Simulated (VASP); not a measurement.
# Neighbours in SrNi₂As₂, shell by shell

SrNi₂As₂, tetragonal, space group I4/mmm (No. 139); a = 4.077 Å and c = 10.004 Å. The picture shows the structure after relaxing cell and atoms with LDA in VASP.

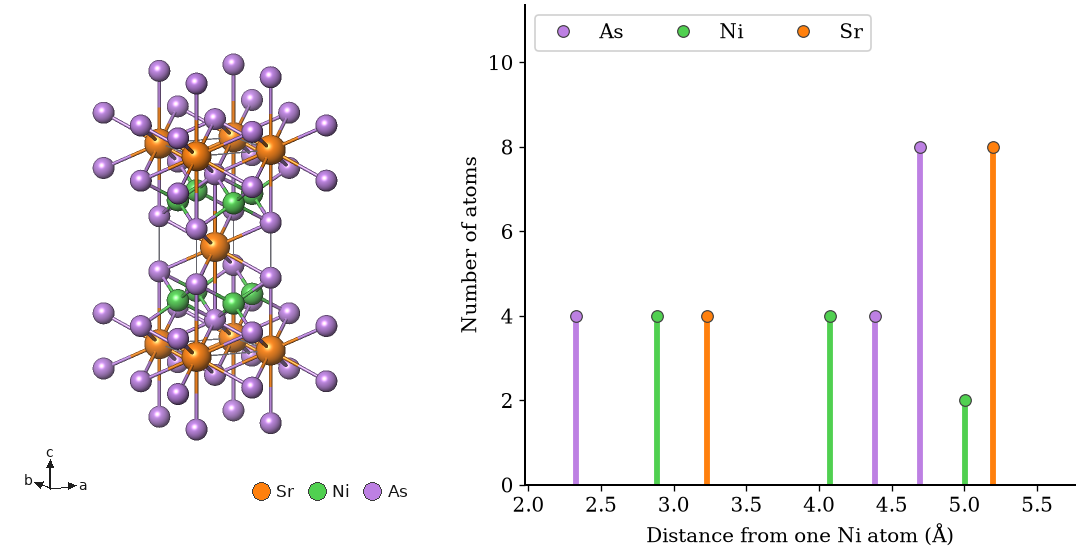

Counting outward from one Ni, the atoms come in shells: 4 As at 2.33 Å, 4 Ni at 2.88 Å, 4 Sr at 3.23 Å and 4 Ni at 4.08 Å. These are the distances at which a pair distribution function of the crystal peaks. The nearest other Ni atoms lie 2.88 Å away, 1.24 times as far as the first shell.

| distance (Å) | element | atoms |
| --- | --- | --- |
| 2.328 | As | 4 |
| 2.883 | Ni | 4 |
| 3.227 | Sr | 4 |
| 4.077 | Ni | 4 |
| 4.381 | As | 4 |
| 4.695 | As | 8 |
| 5.002 | Ni | 2 |
| 5.199 | Sr | 8 |

Measured cost: 13 min on 8 MPI ranks of Intel Xeon Platinum 8488C (Sapphire Rapids), shared host (VASP, cell relaxation, LDA, spin-polarised, SrNi2As2, 5 atoms, k-mesh 8×8×8, cutoff 450 eV).
